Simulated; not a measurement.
# SiGe2H (quartet): from Hartree-Fock to the top rungs at a displaced geometry (v1), cc-pVDZ

Aim: climb from Hartree-Fock through coupled cluster for SiGe2H (quartet) at one geometry and basis, and see what each rung misses.

The runs use an electronic-structure code, Gaussian basis; cc-pVDZ, core rule «outside noble gas», up to 33 orbitals frozen.

To be run: UHF; CCSD(T) on ROHF; CCSD(T) on UHF; BCCD(T) on ROHF; CISD; CCSDT(Q) on ROHF; CCSDT(Q) on UHF.

28 further runs of the same task are left out: 19 that didn't finish, 9 set aside as unsound or not needed.

## 1. What is computed

The geometry is a PBE0/def2-TZVP stationary point (not a proven minimum) with its atoms shifted at random (size 0.040 Å). No spin-orbit coupling is included. The filled d shell of Ge may be among the frozen orbitals whatever the setting's name suggests; the logs give the count.

4 atoms, charge 0, spin multiplicity 4.

Atoms are counted from 1 here; the program's logs count them from 0.

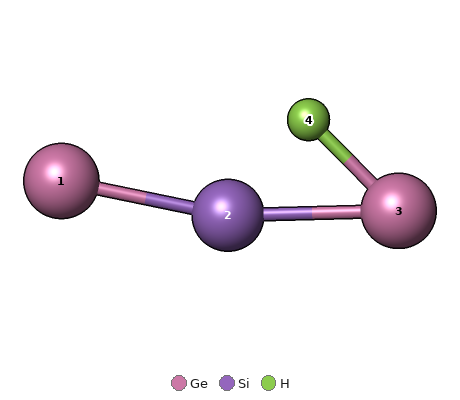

The geometry (germanium pink, silicon purple, hydrogen green); atoms are numbered from 1 in the order of the file.

In the tables R marks a restricted open-shell determinant and U an unrestricted one; energies count from the table's Hartree-Fock row.

## 2. UHF

The input, in.yaml:

```yaml
crystal:
  periodic: [false, false, false]
  atoms:
    - {symbol: Ge, position_ang: [0.002321, -0.232851, 2.591552]}
    - {symbol: Si, position_ang: [0.001507, -0.495122, 0.249179]}
    - {symbol: Ge, position_ang: [0.049451, -0.205474, -2.099767]}
    - {symbol: H, position_ang: [-0.053278, 0.933447, -0.740964]}
basis:
  gaussian: {orbitals: cc-pVDZ}
magnetization: {spin_polarized: true, initial_magnetization: 3}
hamiltonian: {xc: hf}
output: {orbitals: {seedname: orbitals}}
```

The run is started by

```
$ dft run in.yaml --threads 1 --pin off --events-out ev --progress --plain --max-ram 2393MiB
```

Log:

```text
Functional definition: HF
  name "HF"
  cite "Fock, Z. Phys. 61, 126 (1930) doi:10.1007/BF01340294"
  parent pbe
  exchange = exact_x
  correlation = 0
886 factors; integrals over basis functions are off by at most 1.3e-3 eV
mean field evaluation 1: about -120820.0252 eV, gradient 6.5e0 eV
mean field evaluation 2: about -120820.0315 eV, gradient 6.5e0 eV
mean field evaluation 4: about -120820.9100 eV, gradient 9.7e-1 eV
mean field evaluation 8: about -120820.9582 eV, gradient 2.0e-1 eV
mean field evaluation 16: about -120820.4743 eV, gradient 2.1e0 eV
mean field evaluation 32: about -120819.8184 eV, gradient 4.7e0 eV
mean field evaluation 64: about -120817.9429 eV, gradient 4.7e0 eV
mean field evaluation 96: about -120819.6461 eV, gradient 4.0e0 eV
mean field -120820.96460717 eV, -4440.0885539222 hartree, gradient 3.4e-5 eV, S^2 3.796944; 1 other end points of the search recorded, 0 dependent functions left out
reference -120820.96460717 eV, -4440.0885539222 hartree; 41, 38 occupied and 36, 39 virtual orbitals, 886 factors
Total energy: -120820.96460717 eV, -4440.0885539222 hartree
```

Wall time 11 s (1 thread of Arm Neoverse V1, shared host).

From the report: ⟨S²⟩ of the determinant 3.797 (pure quartet: 3.75).

## 3. CCSD(T) on ROHF

Changes to in.yaml since step 2:

```diff
@@ -9,4 +9,3 @@
   gaussian: {orbitals: cc-pVDZ}
-magnetization: {spin_polarized: true, initial_magnetization: 3}
-hamiltonian: {xc: hf}
-output: {orbitals: {seedname: orbitals}}
+magnetization: {spin_polarized: false, initial_magnetization: 3}
+correlation: {method: ccsd_t, electrons: outside_noble_gas}
```

The command is unchanged.

Log, shortened:

```text
Functional definition: HF
  name "HF"
  cite "Fock, Z. Phys. 61, 126 (1930) doi:10.1007/BF01340294"
  parent pbe
[...]
886 factors; integrals over basis functions are off by at most 1.3e-3 eV
[...]
mean field -120820.76449834 eV, -4440.0812000584 hartree, gradient 1.5e-6 eV, S^2 3.750000; 11 other end points of the search recorded, 0 dependent functions left out
[...]
determinant -120820.76449834 eV, -4440.0812000584 hartree, with singles and doubles -120827.79947457 eV, -4440.3397306664 hartree
determinant -120819.41540396 eV, -4440.0316217543 hartree, with singles and doubles -120827.28935987 eV, -4440.3209842971 hartree
determinant -120818.91293154 eV, -4440.0131562335 hartree, with singles and doubles -120825.75044465 eV, -4440.2644302057 hartree
determinant -120818.85937411 eV, -4440.0111880345 hartree, with singles and doubles -120825.93656169 eV, -4440.2712698809 hartree
determinant -120818.30742367 eV, -4439.9909042296 hartree, with singles and doubles -120825.83786681 eV, -4440.2676429109 hartree
determinant -120820.76449834 eV, -4440.0812000584 hartree, with singles and doubles -120827.80079083 eV, -4440.3397790379 hartree
determinant -120819.41540396 eV, -4440.0316217543 hartree, with singles and doubles -120827.29350800 eV, -4440.3211367379 hartree
33 core orbitals not correlated: weight in the atoms' cores, before any rotation towards them, 1.000 or more for the frozen orbitals, at most 0.000 for the correlated occupied ones
reference -120820.76449834 eV, -4440.0812000584 hartree; 8, 5 occupied and 36, 39 virtual orbitals, 886 factors
second order -5.83578477 eV of doubles, -0.10008791 eV of singles
cycle   1  -7.03629518 eV  change   -2.7e-6 eV  update   4.3e-6
perturbative correction -0.36917393 eV, -0.0135668916 hartree
Total energy: -120828.16996745 eV, -4440.3533460287 hartree
```

It took 44 s on 1 thread of Arm Neoverse V1, shared host.

From the report: correlation -7.4055 eV; T1 0.033; largest double amplitude 0.07.

## 4. CCSD(T) on UHF

Changes to in.yaml since step 3:

```diff
@@ -9,3 +9,3 @@
   gaussian: {orbitals: cc-pVDZ}
-magnetization: {spin_polarized: false, initial_magnetization: 3}
+magnetization: {spin_polarized: true, initial_magnetization: 3}
 correlation: {method: ccsd_t, electrons: outside_noble_gas}
```

Same command.

Log, shortened:

```text
Functional definition: HF
  name "HF"
  cite "Fock, Z. Phys. 61, 126 (1930) doi:10.1007/BF01340294"
  parent pbe
[...]
886 factors; integrals over basis functions are off by at most 1.3e-3 eV
[...]
mean field -120820.96460717 eV, -4440.0885539222 hartree, gradient 1.3e-6 eV, S^2 3.796945; 9 other end points of the search recorded, 0 dependent functions left out
determinant -120820.96460717 eV, -4440.0885539222 hartree, with singles and doubles -120827.81005632 eV, -4440.3401195384 hartree
determinant -120820.50189359 eV, -4440.0715495118 hartree, with singles and doubles -120827.34583634 eV, -4440.3230597688 hartree
determinant -120820.47988024 eV, -4440.0707405361 hartree, with singles and doubles -120827.43077614 eV, -4440.3261812490 hartree
determinant -120820.96460717 eV, -4440.0885539222 hartree, with singles and doubles -120827.81188077 eV, -4440.3401865858 hartree
determinant -120820.50189359 eV, -4440.0715495118 hartree, with singles and doubles -120827.35897641 eV, -4440.3235426575 hartree
determinant -120820.47988024 eV, -4440.0707405361 hartree, with singles and doubles -120827.34667420 eV, -4440.3230905598 hartree
33 core orbitals not correlated: weight in the atoms' cores, before any rotation towards them, 1.000 or more for the frozen orbitals, at most 0.000 for the correlated occupied ones
reference -120820.96460717 eV, -4440.0885539222 hartree; 8, 5 occupied and 36, 39 virtual orbitals, 886 factors
second order -5.68063096 eV of doubles, -0.00000000 eV of singles
cycle   1  -6.84727687 eV  change   -3.3e-6 eV  update   4.7e-6
perturbative correction -0.36045691 eV, -0.0132465471 hartree
Total energy: -120828.17234094 eV, -4440.3534332529 hartree
```

Wall time 53 s (1 thread of Arm Neoverse V1, shared host).

From the report: ⟨S²⟩ of the determinant 3.797 (pure quartet: 3.75); correlation -7.2077 eV; T1 0.033; largest double amplitude 0.07.

## 5. BCCD(T) on ROHF

Changes to in.yaml since step 4:

```diff
@@ -9,3 +9,3 @@
   gaussian: {orbitals: cc-pVDZ}
-magnetization: {spin_polarized: true, initial_magnetization: 3}
-correlation: {method: ccsd_t, electrons: outside_noble_gas}
+magnetization: {spin_polarized: false, initial_magnetization: 3}
+correlation: {method: bccd_t, electrons: outside_noble_gas}
```

Launched as before.

Log, shortened:

```text
Functional definition: HF
  name "HF"
  cite "Fock, Z. Phys. 61, 126 (1930) doi:10.1007/BF01340294"
  parent pbe
[...]
886 factors; integrals over basis functions are off by at most 1.3e-3 eV
[...]
mean field -120820.76449834 eV, -4440.0812000584 hartree, gradient 1.5e-6 eV, S^2 3.750000; 11 other end points of the search recorded, 0 dependent functions left out
[...]
determinant -120820.76449834 eV, -4440.0812000584 hartree, with singles and doubles -120827.79947457 eV, -4440.3397306664 hartree
determinant -120819.41540396 eV, -4440.0316217543 hartree, with singles and doubles -120827.28935987 eV, -4440.3209842971 hartree
determinant -120818.91293154 eV, -4440.0131562335 hartree, with singles and doubles -120825.75044465 eV, -4440.2644302057 hartree
determinant -120818.85937411 eV, -4440.0111880345 hartree, with singles and doubles -120825.93656169 eV, -4440.2712698809 hartree
determinant -120818.30742367 eV, -4439.9909042296 hartree, with singles and doubles -120825.83786681 eV, -4440.2676429109 hartree
determinant -120820.76449834 eV, -4440.0812000584 hartree, with singles and doubles -120827.80079083 eV, -4440.3397790379 hartree
determinant -120819.41540396 eV, -4440.0316217543 hartree, with singles and doubles -120827.29350800 eV, -4440.3211367379 hartree
33 core orbitals not correlated: weight in the atoms' cores, before any rotation towards them, 1.000 or more for the frozen orbitals, at most 0.000 for the correlated occupied ones
reference -120820.76449834 eV, -4440.0812000584 hartree; 8, 5 occupied and 36, 39 virtual orbitals, 886 factors
second order -5.83578477 eV of doubles, -0.10008791 eV of singles
cycle   1  -7.02219812 eV  change    1.4e-2 eV  update   1.4e-2
[...]
cycle  13  -7.01963504 eV  change    1.6e-6 eV  update   1.4e-5
perturbative correction -0.38727824 eV, -0.0142322129 hartree
Total energy: -120828.17141162 eV, -4440.3533991010 hartree
```

It took 45 s on 1 thread of Arm Neoverse V1, shared host.

From the report: correlation -7.4069 eV; largest double amplitude 0.07.

## 6. CISD

Changes to in.yaml since step 5:

```diff
@@ -10,2 +10,2 @@
 magnetization: {spin_polarized: false, initial_magnetization: 3}
-correlation: {method: bccd_t, electrons: outside_noble_gas}
+correlation: {active_space: {ras: {orbitals: [5, 3, 36], electrons: 13, max_holes: 2, max_particles: 2}, fixed_orbitals: true}}
```

The command is unchanged.

Log:

```text
Functional definition: HF
  name "HF"
  cite "Fock, Z. Phys. 61, 126 (1930) doi:10.1007/BF01340294"
  parent pbe
  exchange = exact_x
  correlation = 0
886 factors; integrals over basis functions are off by at most 1.3e-3 eV
mean field evaluation 1: about -120820.0409 eV, gradient 7.5e0 eV
mean field evaluation 2: about -120820.0466 eV, gradient 7.5e0 eV
mean field evaluation 4: about -120820.7399 eV, gradient 1.2e0 eV
mean field evaluation 8: about -120820.7645 eV, gradient 2.7e-2 eV
mean field evaluation 16: about -120820.7613 eV, gradient 4.0e-1 eV
mean field evaluation 32: about -120819.7383 eV, gradient 6.0e0 eV
mean field -120820.76449834 eV, -4440.0812000584 hartree, gradient 1.5e-6 eV, S^2 3.750000; 7 other end points of the search recorded, 0 dependent functions left out
reference -120820.76449834 eV, -4440.0812000584 hartree; 41, 38 occupied and 36, 39 virtual orbitals, 886 factors
state -120826.98193866 eV, -4440.3096867757 hartree
Total energy: -120826.98193866 eV, -4440.3096867757 hartree
```

It took 30 s on 1 thread of Arm Neoverse V1, shared host.

From the report: 428,374 determinants.

## 7. CCSDT(Q) on ROHF

Changes to in.yaml since step 6:

```diff
@@ -10,2 +10,2 @@
 magnetization: {spin_polarized: false, initial_magnetization: 3}
-correlation: {active_space: {ras: {orbitals: [5, 3, 36], electrons: 13, max_holes: 2, max_particles: 2}, fixed_orbitals: true}}
+correlation: {method: ccsdt_q, electrons: outside_noble_gas}
```

Launched as before.

Log, shortened:

```text
Functional definition: HF
  name "HF"
  cite "Fock, Z. Phys. 61, 126 (1930) doi:10.1007/BF01340294"
  parent pbe
[...]
1529 factors; integrals over basis functions are off by at most 2.3e-7 eV
[...]
mean field -120820.76461356 eV, -4440.0812042926 hartree, gradient 2.6e-6 eV, S^2 3.750000; 8 other end points of the search recorded, 0 dependent functions left out
[...]
determinant -120820.76461356 eV, -4440.0812042926 hartree, with singles and doubles -120827.79958373 eV, -4440.3397346778 hartree
determinant -120819.41550931 eV, -4440.0316256260 hartree, with singles and doubles -120827.28945816 eV, -4440.3209879090 hartree
determinant -120818.91304152 eV, -4440.0131602754 hartree, with singles and doubles -120825.75055489 eV, -4440.2644342571 hartree
determinant -120818.30753843 eV, -4439.9909084472 hartree, with singles and doubles -120825.83797475 eV, -4440.2676468774 hartree
determinant -120820.76461356 eV, -4440.0812042926 hartree, with singles and doubles -120827.80089990 eV, -4440.3397830461 hartree
determinant -120819.41550931 eV, -4440.0316256260 hartree, with singles and doubles -120827.29360698 eV, -4440.3211403753 hartree
[...]
33 core orbitals not correlated: weight in the atoms' cores, before any rotation towards them, 1.000 or more for the frozen orbitals, at most 0.000 for the correlated occupied ones
reference -120820.76461356 eV, -4440.0812042926 hartree; 8, 5 occupied and 36, 39 virtual orbitals, 1529 factors
second order -5.83579760 eV of doubles, -0.10008750 eV of singles
cycle   1  -6.67123428 eV  change   -7.3e-1 eV  update   1.2e-1
[...]
cycle  27  -7.46855991 eV  change    3.9e-7 eV  update   1.6e-6
perturbative correction -0.03344406 eV, -0.0012290464 hartree
Total energy: -120828.26661752 eV, -4440.3568978532 hartree
```

It took 3.8 min on 1 thread of Arm Neoverse V1, shared host; peak memory 1 GiB.

From the report: correlation -7.5020 eV; T1 0.036; largest double amplitude 0.10.

## 8. CCSDT(Q) on UHF

Changes to in.yaml since step 7:

```diff
@@ -9,3 +9,3 @@
   gaussian: {orbitals: cc-pVDZ}
-magnetization: {spin_polarized: false, initial_magnetization: 3}
+magnetization: {spin_polarized: true, initial_magnetization: 3}
 correlation: {method: ccsdt_q, electrons: outside_noble_gas}
```

Same command.

Log, shortened:

```text
Functional definition: HF
  name "HF"
  cite "Fock, Z. Phys. 61, 126 (1930) doi:10.1007/BF01340294"
  parent pbe
[...]
1529 factors; integrals over basis functions are off by at most 2.3e-7 eV
[...]
mean field -120820.96472228 eV, -4440.0885581524 hartree, gradient 5.6e-6 eV, S^2 3.796945; 9 other end points of the search recorded, 0 dependent functions left out
determinant -120820.96472228 eV, -4440.0885581524 hartree, with singles and doubles -120827.81016535 eV, -4440.3401235453 hartree
determinant -120820.50199857 eV, -4440.0715533700 hartree, with singles and doubles -120827.34593666 eV, -4440.3230634556 hartree
determinant -120820.47998764 eV, -4440.0707444829 hartree, with singles and doubles -120827.43087477 eV, -4440.3261848737 hartree
determinant -120820.96472228 eV, -4440.0885581524 hartree, with singles and doubles -120827.81198988 eV, -4440.3401905957 hartree
determinant -120820.50199857 eV, -4440.0715533700 hartree, with singles and doubles -120827.35907644 eV, -4440.3235463337 hartree
determinant -120820.47998764 eV, -4440.0707444829 hartree, with singles and doubles -120827.34677451 eV, -4440.3230942462 hartree
33 core orbitals not correlated: weight in the atoms' cores, before any rotation towards them, 1.000 or more for the frozen orbitals, at most 0.000 for the correlated occupied ones
reference -120820.96472228 eV, -4440.0885581524 hartree; 8, 5 occupied and 36, 39 virtual orbitals, 1529 factors
second order -5.68064389 eV of doubles, -0.00000000 eV of singles
cycle   1  -6.43650503 eV  change   -7.6e-1 eV  update   1.2e-1
[...]
cycle  29  -7.27467638 eV  change   -4.5e-7 eV  update   1.2e-6
perturbative correction -0.03513281 eV, -0.0012911071 hartree
Total energy: -120828.27453147 eV, -4440.3571886854 hartree
```

Wall time 4 min (1 thread of Arm Neoverse V1, shared host); peak memory 0.86 GiB.

From the report: ⟨S²⟩ of the determinant 3.797 (pure quartet: 3.75); correlation -7.3098 eV; T1 0.038; largest double amplitude 0.10.

## 9. Misses and costs

No level here is safe as a reference; RCCSDT(Q) serves as a yardstick only. Rows without a time come out of other runs: HF, MP2 and CCSD of CCSD(T), CCSDT of CCSDT(Q).

Differences are taken before rounding.

```
   method  energy from the lowest ROHF (kcal/mol)  from RCCSDT(Q) (kcal/mol)     time
      ROHF                                   0.00                    +173.00         
      UHF                                  -4.61                    +168.39         
     RMP2                                -136.88                     +36.12         
     UMP2                                -135.61                     +37.39         
     CISD                                -143.38                     +29.63     30 s
    RCCSD                                -162.26                     +10.74         
    UCCSD                                -162.52                     +10.49         
 RCCSD(T)                                -170.77                      +2.23     44 s
 UCCSD(T)                                -170.83                      +2.17     53 s
  BCCD(T)                                -170.81                      +2.20     45 s
   RCCSDT                                -172.23                      +0.77         
   UCCSDT                                -172.38                      +0.63         
RCCSDT(Q)                                -173.00                          0  3.8 min
UCCSDT(Q)                                -173.19                      -0.18    4 min
```

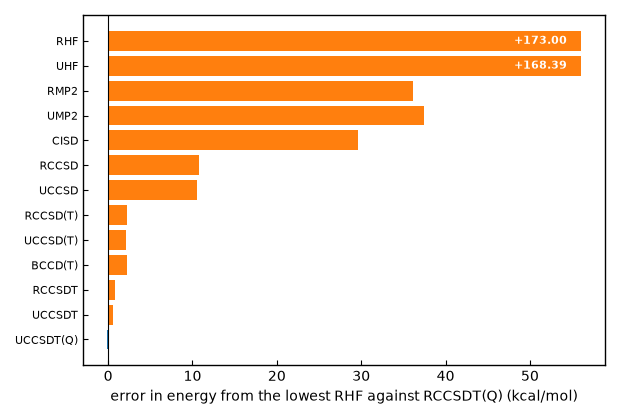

Error of each method against RCCSDT(Q). Bars with a number in them are cut short.

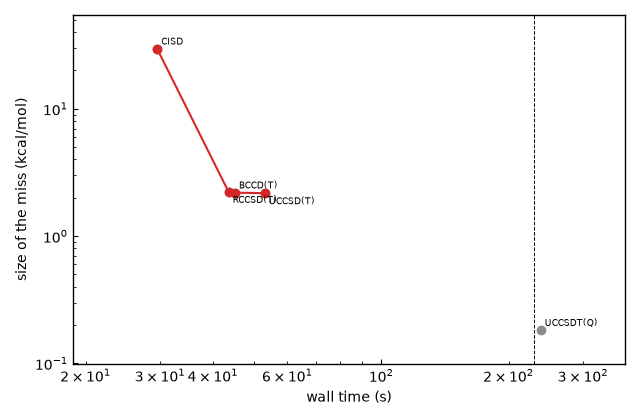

Miss against cost. Red marks the levels that no quicker level drawn beats (of those quicker than the yardstick), and the dashed line is the time of RCCSDT(Q). Times are from a shared host.

## 10. Outcome

```
                     quantity            value
RCCSDT(Q) from the ROHF energy       -7.5021 eV
          RMP2 from RCCSDT(Q)  +36.12 kcal/mol
          UMP2 from RCCSDT(Q)  +37.39 kcal/mol
         RCCSD from RCCSDT(Q)  +10.74 kcal/mol
      RCCSD(T) from RCCSDT(Q)   +2.23 kcal/mol
      UCCSD(T) from RCCSDT(Q)   +2.17 kcal/mol
     UCCSDT(Q) from RCCSDT(Q)   -0.18 kcal/mol
                T1 diagnostic            0.033
```

**Reading.** RCCSD(T) lands +2.23 kcal/mol from the yardstick (1.3 % of the correlation energy).

With open shells the CI space here admits some triples and quadruples, so it is larger than plain CISD.
